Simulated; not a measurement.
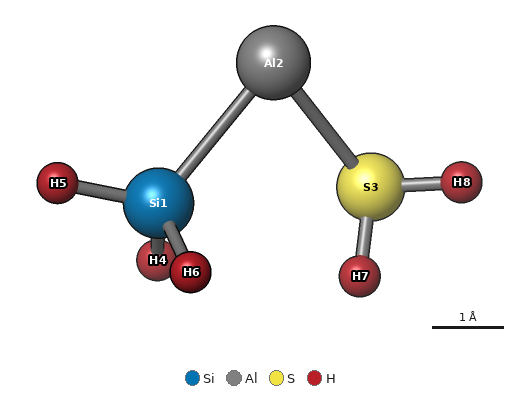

Fig. 1: The structure (ball-and-stick view, seen at a tilt; atoms are numbered from 1 in the order of the input). Sticks mark near contacts.

**Single-point calculation of AlSiH5S**

The run: single-point calculation of AlSiH5S. Method and program: RKS B3LYP-D4/def2-TZVPP.

The geometry comes from this level: PBE0-D4/def2-TZVP.

Input
```yaml
crystal:
  periodic: [false, false, false]
  atoms:
    - {symbol: Si, position_ang: [-0.785269, 0.949964, -0.273154]}
    - {symbol: Al, position_ang: [1.446417, -0.252674, -0.740455]}
    - {symbol: S, position_ang: [-0.040497, -2.207746, 0.190120]}
    - {symbol: H, position_ang: [-2.049328, 0.180136, -0.535043]}
    - {symbol: H, position_ang: [-0.985074, 2.279672, -0.926149]}
    - {symbol: H, position_ang: [-0.826545, 1.216254, 1.206817]}
    - {symbol: H, position_ang: [-0.857687, -1.837985, 1.196673]}
    - {symbol: H, position_ang: [0.719698, -2.991698, 0.974725]}
basis:
  gaussian: {orbitals: def2-TZVPP}
hamiltonian: {xc: {name: B3LYP}, dispersion: d4}
```

Run as:
```bash
dft run in.yaml --threads 2 --pin off --events-out ev --progress --plain --max-ram 4352MiB
```

Log
```
Functional definition: B3LYP
  name "B3LYP"
  cite "Stephens, Devlin, Chabalowski & Frisch, J. Phys. Chem. 98, 11623 (1994) doi:10.1021/j100096a001"
  cite "Becke, Phys. Rev. A 38, 3098 (1988) doi:10.1103/PhysRevA.38.3098"
  cite "Lee, Yang & Parr, Phys. Rev. B 37, 785 (1988) doi:10.1103/PhysRevB.37.785"
  cite "Vosko, Wilk & Nusair, Can. J. Phys. 58, 1200 (1980) doi:10.1139/p80-159"
  parameter a0 = 0.2
  parameter ax = 0.72
  parameter ac = 0.81
  exchange = (1 - a0 - ax)*slater_x + ax*b88_x + a0*exact_x
  correlation = (1 - ac)*vwn_rpa_c + ac*lyp_c
1175 factors; their error is unknown
mean field evaluation 1: about -25391.2359 eV, gradient 1.9e1 eV
mean field evaluation 2: about -25391.5153 eV, gradient 1.9e1 eV
mean field evaluation 4: about -25392.8365 eV, gradient 9.9e-1 eV
mean field evaluation 8: about -25392.8616 eV, gradient 1.5e-1 eV
mean field evaluation 16: about -25392.8616 eV, gradient 1.6e-5 eV
mean field -25392.86158626 eV, -933.1704513952 hartree, gradient 1.6e-5 eV, S^2 0.000000; 0 other end points of the search recorded, 0 dependent functions left out
reference -25392.86185248 eV, -933.1704611788 hartree; 24, 24 occupied and 172, 172 virtual orbitals, 1175 factors
Total energy: -25393.18671243 eV, -933.1823995615 hartree
```

Key numbers

| quantity | value |
| --- | --- |
| outcome | converged |
| total energy | −25393.1867 eV |
| mean-field energy | −25392.8619 eV |
| dispersion energy | −0.3249 eV |
| SCF solution under orbital rotations | stable |
| hardware | 2 threads of Arm Neoverse V1, 23 GiB of memory available, shared host |
| wall time | 3.3 s (CPU time 5.9 s) |
| peak memory | 0.33 GiB |
